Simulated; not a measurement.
**Bands, cutoff and cost in G0W0 for SrSnO3 (Pm-3m)**

How do accuracy and time trade against each other in G0W0 on SrSnO3 (Pm-3m)?

Program: an electronic-structure code. Level of theory: G0W0 on LDA, plane waves, PAW. Results are calculated unless marked as measured.

The database entry behind the starting cell is an old determination (1946), so it need not match the best structure at ambient conditions.

### 1. Set-up

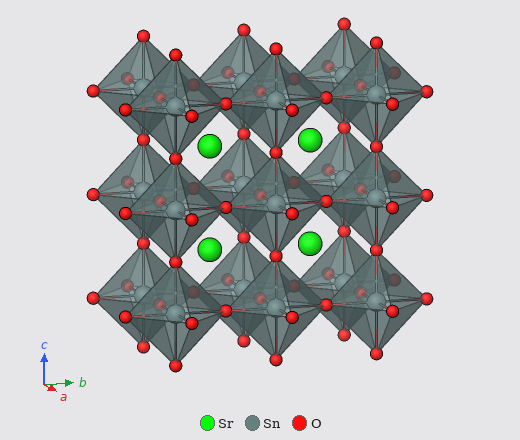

The cell as given, slightly off an axis (strontium green, tin teal, oxygen red). 1×2×2 cells are drawn. Some periodic images of atoms are drawn too.

The cell and positions come from the Crystallography Open Database and are kept as given unless a step says otherwise. The default PAW set here is soft_2. Its files were made with PBE.

### 2. 84 empty bands, screening to 69 eV

Now the one-shot GW correction: screening in the RPA, then the self-energy of the levels asked for.

The input, input.yaml:

```yaml
crystal:
  lattice:
    - [4.0254, 0.0, 0.0]
    - [0.0, 4.0254, 0.0]
    - [0.0, 0.0, 4.0254]
  atoms:
    - { symbol: Sr, position: [0.5, 0.5, 0.5] }
    - { symbol: Sn, position: [0.0, 0.0, 0.0] }
    - { symbol: O, position: [0.5, 0.0, 0.0] }
    - { symbol: O, position: [0.0, 0.5, 0.0] }
    - { symbol: O, position: [0.0, 0.0, 0.5] }
kpoints:
  mp_grid: { grid: [4, 4, 4] }
hamiltonian:
  xc: lda
scf:
  occupations: { method: fixed }
gw:
  n_empty_bands: 84
  ecut_chi: 69
  qp_bands: [v2, c2]
  qp_kpoints: band_edges
  screening: { model: contour_deformation }
```

Command:

```console
$ dft run input.yaml --threads 3 --pin off --max-ram 92160MiB --backend cuda --events-out ev --progress --plain --runs-dir out --devices 1 --max-vram 13GiB  # rebuilt from the run's record
```

Numbers of over 12 decimals in the logs are rounded to 6 here.

Log:

```text
GPUs: using 1 of 1 available (devices: 1).
Engine: dft, x86_64-unknown-linux-gnu
Pseudopotentials: kind: paw
Pseudopotential: Sr, paw, valence charge 10, recommended cutoff 420 eV (normal), Sr.paw
Pseudopotential: Sn, paw, valence charge 14, recommended cutoff 420 eV (normal), Sn.paw
Pseudopotential: O, paw, valence charge 6, recommended cutoff 420 eV (normal), O.paw
Functional definition: SPW92
  exchange = slater_x
  correlation = pw_c
device memory: the entry about to start is reckoned to put 0.6 GiB on a device that reports 52.4 GiB free (of which the cap on the GPU budget leaves the run 13.0 GiB)
GPU FFT provider: cuFFT
GPU libraries: cuBLAS 13.8.2, cuFFT 12.4.0, cuSOLVER 12.3.4
Crystal: 5 atoms, lattice volume = 65.227 Å³
Basis set: ecut = 420 eV, 1309 PW (Γ)
Bands: 26, of which v1, the nominal top of the filled ones, is band 21 counted from 1 (20 counted from 0)
Symmetry: 48 space group operations
Space group: Pm-3m (ITA 221), of the structure as read, at distance tolerance 4.0e-5 Å
k-points: 10 of 64
Non-local potential: Sr, projectors of the file, l = 0: 3, l = 1: 2, l = 2: 2
Non-local potential: Sn, projectors of the file, l = 0: 2, l = 1: 2, l = 2: 2, l = 3: 2
Non-local potential: O, projectors of the file, l = 0: 2, l = 1: 2, l = 2: 1
PAW form: soft (Blöchl's): semilocal exchange-correlation on the pseudo side does not see the compensation charge
PAW frozen core: Sr, regenerated for the run's functional, and the local potential with it (the file was generated under x = pbe(κ = 0.804, μ = 0.219515), c = pbe(β = 0.066725))
PAW frozen core: Sn, regenerated for the run's functional, and the local potential with it (the file was generated under x = pbe(κ = 0.804, μ = 0.219515), c = pbe(β = 0.066725))
PAW frozen core: O, regenerated for the run's functional, and the local potential with it (the file was generated under x = pbe(κ = 0.804, μ = 0.219515), c = pbe(β = 0.066725))
PAW one-centre angular grid: Sr, 110 points (default); XC on 64 Gauss nodes
PAW one-centre angular grid: Sn, 590 points (default); XC on 64 Gauss nodes
PAW one-centre angular grid: O, 110 points (default); XC on 64 Gauss nodes
Initial density: superposition of atomic densities (neutral atoms: chi_scale 0, normalization atom), corrected by the library's trained network
Initial wavefunctions: pseudopotential atomic-orbital guess
GPU buffer pool allocated for 19683 grid points (all kernels)
GPU transforms: local potential and band sums: pruned to the plane-wave sphere, on 27×27×27
Functional: x = slater, c = lda
SCF iter   1: F=—  HF=-10993.607200 eV  |F-HF|=—  |Δ(HF+E_count)|=         —  Δρ=1.74e-2  dr2=1.70e-1  ethr=1.77e-3  ⟨swp⟩=5.2  Hψ=1230  notcnv=0  defer=21
preconditioner: auto → Resta (q_TF=auto, 2.535 Å⁻¹)  ε∞=3.7  [insulator: Δε(μ)=1.446 eV  Ē_g=17.664 eV  n_scr=18 (ndim 8)  ℏωp=29.1 eV  f_vac=0.001  ε∞_Penn≈3.7]
SCF iter   2: F=—  HF=-10993.560183 eV  |F-HF|=—  |Δ(HF+E_count)|=   4.70e-2  Δρ=4.75e-3  dr2=4.81e-3  ethr=4.04e-4  ⟨swp⟩=2.1  Hψ=442  notcnv=0  defer=25
SCF iter   3: F=—  HF=-10993.558500 eV  |F-HF|=—  |Δ(HF+E_count)|=   1.68e-3  Δρ=2.07e-3  dr2=1.45e-3  ethr=1.15e-5  ⟨swp⟩=2.3  Hψ=457  notcnv=0  defer=26
SCF iter   4: F=—  HF=-10993.558063 eV  |F-HF|=—  |Δ(HF+E_count)|=   4.37e-4  Δρ=6.27e-4  dr2=1.31e-4  ethr=3.45e-6  ⟨swp⟩=1.7  Hψ=257  notcnv=0  defer=22
SCF iter   5: F=—  HF=-10993.558023 eV  |F-HF|=—  |Δ(HF+E_count)|=   3.97e-5  Δρ=8.54e-5  dr2=3.03e-6  ethr=3.12e-7  ⟨swp⟩=2.8  Hψ=429  notcnv=0  defer=13
SCF iter   6: F=-10993.558023 eV  HF=-10993.558023 eV  |F-HF|=3.90e-8  |Δ(HF+E_count)|=   1.10e-7  Δρ=9.77e-6  dr2=7.56e-8  ethr=2.38e-10  ⟨swp⟩=9.5  Hψ=1297  notcnv=0
SCF 1 converged in 6 iterations: F = -10993.558023 eV  dr2 = 7.56e-8
  greatest PAW one-centre occupation: 0.998 electrons in one spin orbital (limit 2), on the Sn atom at site 1 (counted from 0), in its partial waves of l = 2
device memory: the entry about to start is reckoned to put 0.7 GiB on a device that reports 52.5 GiB free (of which the cap on the GPU budget leaves the run 13.0 GiB)
NSCF: frozen V_eff on 10 k-points, pencils in batches of 32, up to order 104
the band table was solved once the SCF had ended and its energy, with any forces and stress, was formed, with the checks that follow a solve (1255 applications of the Hamiltonian). They found nothing against the state; the energy, forces and stress were not computed again (output.eigenvalues in the input reference)
device memory: the entry about to start is reckoned to put 1.9 GiB on a device that reports 52.5 GiB free (of which the cap on the GPU budget leaves the run 13.0 GiB)
NSCF: frozen V_eff on 10 k-points
G₀W₀ screening: q 1/10
[... further progress lines ...]
SCF converged after 6 iterations
Free energy (F): -10993.558023 eV
Harris-Foulkes:  -10993.558023 eV  (|F-HF|=3.90e-8)
Internal energy: -10993.558023 eV  (E = F + TS)
E sigma→0 (E₀):  -10993.558023 eV
Fermi energy:    9.538639 eV
--- Per-component energies (eV) ---
  E_band       = -93.394444
  E_kinetic    = 963.418029
  E_local      = -2355.368840  (includes V_loc(G=0)·N_el)
  E_nonlocal   = 331.593068
  E_hartree    = 1018.102939
  E_xc         = -767.324588
  E_vxc        = -540.212735  (∫ρ·V_xc dr)
  E_paw        = -7046.556143  (= ΣΔE_a)
  E_vpaw       = -529.046893  (= ΣTr[D̂ρ^β])
  E_aug_tail   = 0.007428  (compensation charges beyond the density's cutoff)
  E_ewald      = -3138.439715
  E_core_change = 1.009798  (= ΣΔE_core)
  E_smearing   = -0.000000  (= −TS)
  E_closure    = -0.000000  (closes the sum)
  Σ components = -10993.558023   (vs F -10993.558023, Δ=0.00e0)
--- Band table (eV; the first three rows and the last of 10) ---
  k-point 0: bands = [... 17 lower, 8.4035, 8.6760, 8.6760, 8.6760, 11.1609, 14.6624, 14.6624, 15.4191, ... 1 higher]
  k-point 1: bands = [... 17 lower, 8.2509, 8.2509, 8.5267, 8.5267, 13.0315, 15.4714, 15.5361, 16.6429, ... 1 higher]
  k-point 2: bands = [... 17 lower, 8.2232, 8.2232, 8.2817, 8.2817, 15.1553, 16.3590, 16.4361, 17.1009, ... 1 higher]
  k-point 9: bands = [... 17 lower, 8.9337, 9.5386, 9.5386, 9.5386, 15.0931, 15.0931, 15.0931, 18.3784, ... 1 higher]
--- G₀W₀: contour deformation, 6 samples at zero and on the imaginary axis and 2 off it, 64 q-points, 84 empty bands' worth ---
  eigenvalues of the whole cell's RPA ε∞ on this k-mesh (on a slab, of 1 + 4πα/V) = 4.3207, 4.3207, 4.3207; static W/v taken at q = 0 is 0.231441
  bands read: the sum over 105 bands ends inside a degenerate multiplet in 3 slots, whose members it reads at an even weight; the widest, k=9: bands 104 to 106 (counted from 1) at 2/3 each
  gw.qp_kpoints: band_edges: 6 of 10 stored k-points solved, in 1 pass; an edge of the gap read off the rows below is read off those points alone
    valence top: of the k-points left out ik 4 came nearest to being solved in a further pass, in band 21 (counted from 1, as in the quasiparticle table): it holds the edge there only if its correction is more favourable than any solved in that band by at least 0.552 eV; those differ by 0.116 eV
    conduction bottom: of the k-points left out ik 1 came nearest to being solved in a further pass, in band 22 (counted from 1, as in the quasiparticle table): it holds the edge there only if its correction is more favourable than any solved in that band by at least 1.862 eV; those differ by 0.359 eV
    ik  band        ε_KS         Σx   Σc(E_QP)       V_xc       Z   E_QP_lin       E_QP  E_QP is
     0    20      8.6760   -25.8473     4.8982   -20.6029  0.7627     8.3279     8.3297  root
     0    21      8.6760   -25.8473     4.8982   -20.6029  0.7627     8.3279     8.3297  root
     0    22     11.1609   -14.6987    -3.5071   -19.7025  0.8325    12.6831    12.6576  root
     0    23     14.6624    -6.2013    -4.2129   -11.7928  0.8402    16.0668    16.0410  root
     5    20      8.9174   -27.7584     4.2548   -23.3890  0.7787     8.8027     8.8029  root
     5    21      9.4628   -26.1751     5.0043   -20.7931  0.7638     9.0830     9.0850  root
     5    22     16.6481   -10.6217    -4.5487   -17.0173  0.8066    18.5649    18.4951  root
     5    23     17.2688    -8.4947    -4.5792   -14.8786  0.8149    19.1389    19.0735  root
     6    20      8.8807   -25.9331     4.8557   -20.7220  0.7644     8.5234     8.5253  root
     6    21      8.9368   -25.7830     5.0957   -20.2246  0.7606     8.4708     8.4741  root
     6    22     14.6401   -13.9873    -3.9967   -19.7470  0.8130    16.4558    16.4031  root
     6    23     16.4060    -7.5824    -4.4363   -13.6394  0.8278    18.0704    18.0267  root
     7    20      8.8073   -25.6733     4.8937   -20.3879  0.7632     8.4132     8.4155  root
     7    21      9.1066   -25.8450     5.0398   -20.3686  0.7621     8.6671     8.6700  root
     7    22     15.8362   -12.6702    -4.2732   -18.7251  0.8084    17.6790    17.6179  root
     7    23     16.4928    -9.0410    -4.3234   -15.0073  0.8230    18.1809    18.1356  root
     8    20      8.9255   -27.7792     4.2594   -23.4081  0.7787     8.8136     8.8138  root
     8    21      9.5003   -26.2663     5.0124   -20.8837  0.7639     9.1280     9.1300  root
     8    22     15.8653    -9.6192    -4.2894   -15.5696  0.8222    17.5717    17.5263  root
     8    23     16.1907    -9.5035    -4.2395   -15.3567  0.8242    17.8466    17.8045  root
     9    20      9.5386   -26.3621     5.0211   -20.9779  0.7640     9.1737     9.1756  root
     9    21      9.5386   -26.3621     5.0211   -20.9779  0.7640     9.1737     9.1756  root
     9    22     15.0931    -8.5201    -4.2207   -14.2287  0.8345    16.6121    16.5810  root
     9    23     15.0931    -8.5201    -4.2207   -14.2287  0.8345    16.6121    16.5810  root
```

Elapsed: 7.9 s, on 1 × NVIDIA H100 80GB HBM3 (shared by 6 runs) with 3 threads of AMD EPYC 7R13 (Zen 3), shared host; peak memory 1 GiB.

The column dr2 measures how far the density is from self-consistency, as an energy; F and HF (Harris–Foulkes) agree once it is small.

This step gave:

```yaml
bands_summed: 105
rpa_eps_infinity_on_this_mesh_eigenvalues: 4.321, 4.321, 4.321
plane_waves_in_the_screening_matrix: 81
q_points_in_the_mesh: 64
g0w0_gap_on_the_mesh: 3.482 eV
k_of_the_valence_top: -0.5, -0.5, -0.5
k_of_the_conduction_bottom: 0, 0, 0
starting_gap_on_the_mesh: 1.622 eV
z_at_the_valence_top: 0.7640
z_at_the_conduction_bottom: 0.8325
least_direct_g0w0_gap_on_the_computed_points: 4.328 eV
```

The gap on the mesh goes from 1.62 eV to 3.48 eV, a correction of +1.86 eV. Between the two edge states, bare exchange in place of the xc potential would open the gap by 10.39 eV, and correlation takes back 8.53 eV.

### 3. 240 empty bands, screening to 138 eV

Bands and screening cutoff are moved together, since each hides the error of the other.

Edit input.yaml of step 2 so:

```diff
@@ -18,4 +18,4 @@
 gw:
-  n_empty_bands: 84
-  ecut_chi: 69
+  n_empty_bands: 240
+  ecut_chi: 138
   qp_bands: [v2, c2]
```

Log:

```text
GPUs: using 1 of 1 available (devices: 1).
[...]
GPU FFT provider: cuFFT
GPU libraries: cuBLAS 13.8.2, cuFFT 12.4.0, cuSOLVER 12.3.4
Crystal: 5 atoms, lattice volume = 65.227 Å³
Basis set: ecut = 420 eV, 1309 PW (Γ)
Bands: 26, of which v1, the nominal top of the filled ones, is band 21 counted from 1 (20 counted from 0)
Symmetry: 48 space group operations
[...]
k-points: 10 of 64
[...]
GPU buffer pool allocated for 19683 grid points (all kernels)
[...]
SCF iter   1: F=—  HF=-10993.607200 eV  |F-HF|=—  |Δ(HF+E_count)|=         —  Δρ=1.74e-2  dr2=1.70e-1  ethr=1.77e-3  ⟨swp⟩=5.2  Hψ=1230  notcnv=0  defer=21
[...]
SCF iter   6: F=-10993.558023 eV  HF=-10993.558023 eV  |F-HF|=3.90e-8  |Δ(HF+E_count)|=   1.10e-7  Δρ=9.77e-6  dr2=7.56e-8  ethr=2.38e-10  ⟨swp⟩=9.5  Hψ=1297  notcnv=0
SCF 1 converged in 6 iterations: F = -10993.558023 eV  dr2 = 7.56e-8
[...]
NSCF: frozen V_eff on 10 k-points, pencils in batches of 32, up to order 104
[...]
NSCF: frozen V_eff on 10 k-points
G₀W₀ screening: q 1/10
[... further progress lines ...]
SCF converged after 6 iterations
Free energy (F): -10993.558023 eV
[...]
Internal energy: -10993.558023 eV  (E = F + TS)
E sigma→0 (E₀):  -10993.558023 eV
Fermi energy:    9.538639 eV
[...]
--- Band table (eV; the first three rows and the last of 10) ---
  k-point 0: bands = [... 17 lower, 8.4035, 8.6760, 8.6760, 8.6760, 11.1609, 14.6624, 14.6624, 15.4191, ... 1 higher]
  k-point 1: bands = [... 17 lower, 8.2509, 8.2509, 8.5267, 8.5267, 13.0315, 15.4714, 15.5361, 16.6429, ... 1 higher]
  k-point 2: bands = [... 17 lower, 8.2232, 8.2232, 8.2817, 8.2817, 15.1553, 16.3590, 16.4361, 17.1009, ... 1 higher]
  k-point 9: bands = [... 17 lower, 8.9337, 9.5386, 9.5386, 9.5386, 15.0931, 15.0931, 15.0931, 18.3784, ... 1 higher]
[...]
0    20      8.6760   -25.8473     4.5428   -20.6029  0.7570     7.9668     7.9744  root
     0    21      8.6760   -25.8473     4.5428   -20.6029  0.7570     7.9668     7.9744  root
     0    22     11.1609   -14.6987    -3.8781   -19.7025  0.8257    12.2982    12.2865  root
     0    23     14.6624    -6.2013    -4.4103   -11.7928  0.8392    15.8609    15.8435  root
     5    20      8.9174   -27.7584     3.8317   -23.3890  0.7714     8.3761     8.3798  root
     5    21      9.4628   -26.1751     4.6665   -20.7931  0.7579     8.7396     8.7472  root
     5    22     16.6481   -10.6217    -4.8771   -17.0173  0.8024    18.2068    18.1667  root
     5    23     17.2688    -8.4947    -4.8646   -14.8786  0.8128    18.8284    18.7881  root
[...]
9    20      9.5386   -26.3621     4.6789   -20.9779  0.7579     8.8261     8.8334  root
     9    21      9.5386   -26.3621     4.6789   -20.9779  0.7579     8.8261     8.8334  root
     9    22     15.0931    -8.5201    -4.4706   -14.2287  0.8318    16.3503    16.3310  root
     9    23     15.0931    -8.5201    -4.4706   -14.2287  0.8318    16.3503    16.3310  root
```

Elapsed: 11 s, on 1 × NVIDIA H100 80GB HBM3 (shared by 6 runs) with 3 threads; peak memory 1.2 GiB.

Numbers from this step:

```
bands summed                                 : 261
RPA ε∞ on this mesh (eigenvalues)            : 4.259, 4.259, 4.259
plane waves in the screening matrix          : 251
q-points in the mesh                         : 64
G0W0 gap on the mesh                         : 3.453 eV
k of the valence top                         : -0.5, -0.5, -0.5
k of the conduction bottom                   : 0, 0, 0
starting gap on the mesh                     : 1.622 eV
Z at the valence top                         : 0.7579
Z at the conduction bottom                   : 0.8257
least direct G0W0 gap on the computed points : 4.312 eV
```

Against the run with 4×4×4 mesh, 84 empty bands, screening to 69 eV, the gap moves by −0.03 eV.

### 4. 516 empty bands, screening to 230 eV

Edit input.yaml of step 3 so:

```diff
@@ -18,4 +18,4 @@
 gw:
-  n_empty_bands: 240
-  ecut_chi: 138
+  n_empty_bands: 516
+  ecut_chi: 230.0
   qp_bands: [v2, c2]
```

Log:

```text
GPUs: using 1 of 1 available (devices: 1).
[...]
GPU FFT provider: cuFFT
GPU libraries: cuBLAS 13.8.2, cuFFT 12.4.0, cuSOLVER 12.3.4
Crystal: 5 atoms, lattice volume = 65.227 Å³
Basis set: ecut = 420 eV, 1309 PW (Γ)
Bands: 26, of which v1, the nominal top of the filled ones, is band 21 counted from 1 (20 counted from 0)
Symmetry: 48 space group operations
[...]
k-points: 10 of 64
[...]
5    23     17.2688    -8.4947    -5.0111   -14.8786  0.8120    18.6725    18.6416  root
[...]
9    20      9.5386   -26.3621     4.4354   -20.9779  0.7549     8.5760     8.5900  root
     9    21      9.5386   -26.3621     4.4354   -20.9779  0.7549     8.5760     8.5900  root
     9    22     15.0931    -8.5201    -4.5878   -14.2287  0.8308    16.2289    16.2139  root
     9    23     15.0931    -8.5201    -4.5878   -14.2287  0.8308    16.2289    16.2139  root
[key lines of the parts left out:]
SCF converged after 6 iterations
Free energy (F): -10993.558023 eV
Fermi energy:    9.538639 eV
```

The job ended after 16 s (1 × NVIDIA H100 80GB HBM3 (shared by 6 runs) with 3 threads; peak memory 1.7 GiB; 21 s of CPU time).

Numbers from this step:

| Quantity | Value |
| --- | --- |
| bands summed | 537 |
| RPA ε∞ on this mesh (eigenvalues) | 4.238, 4.238, 4.238 |
| plane waves in the screening matrix | 485 |
| G0W0 gap on the mesh | 3.487 eV |
| k of the valence top | -0.5, -0.5, -0.5 |
| k of the conduction bottom | 0, 0, 0 |
| starting gap on the mesh | 1.622 eV |
| least direct G0W0 gap on the computed points | 4.337 eV |

Against the run with 4×4×4 mesh, 240 empty bands, screening to 138 eV, the gap moves by +0.03 eV.

[end of part 1 of 2]

[Paths, hosts, dates, memory and timing lines, banners, echoed tables and standing remarks are left out of the program output.]

[Logs are printed without paths, hosts, clocks, repeated set-up lines and the standing remarks that a program may print on its own settings, such as how far it seeks lower states.]

[Runs of the session that timed out or met a known fault of the program may be left out.]

[Cells called generated may have been cut or substituted from an entry of the Crystallography Open Database or the Materials Project.]

[Hosts, paths, dates, database ids (printed as entryN), source tags and the programs' standing remarks are cut or masked in the printed files.]
